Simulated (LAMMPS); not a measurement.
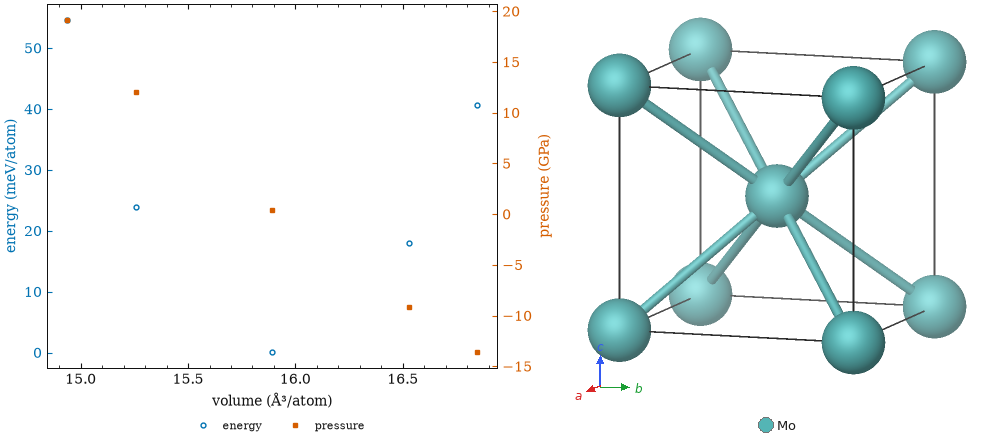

The picture above shows the energy and pressure against volume for Mo, space group Im-3m (No. 229). The conventional cell is drawn beside the plot.

Cell as given: a = 2.743 Å, b = 2.743 Å, c = 2.743 Å, α = 109.47°, β = 109.47°, γ = 109.47°; 1 atom.

Method: interatomic potential or force field; energies at scaled volumes of the given cell, shape and fractions fixed unless a setting frees them, counted from the fit's minimum, third-order Birch-Murnaghan fit (LAMMPS 22 Jul 2025 update 4).

method SNAP; potentials Mo_Zuo_JPCA2020.snap.

The points at volume 15.57 Å³/atom and 16.21 Å³/atom are left out of the plot. What values does the calculation give there?

```tsv
volume (Å³/atom)	energy (meV/atom)	pressure (GPa)
15.57	6.25	5.87
16.21	4.32	-4.56
```

The LAMMPS run behind this needed 0.08 s on one thread of Arm Neoverse V2. Command: `lmp -in in.lammps -log none -nocite`. The host was shared with other jobs, which can slow a run.
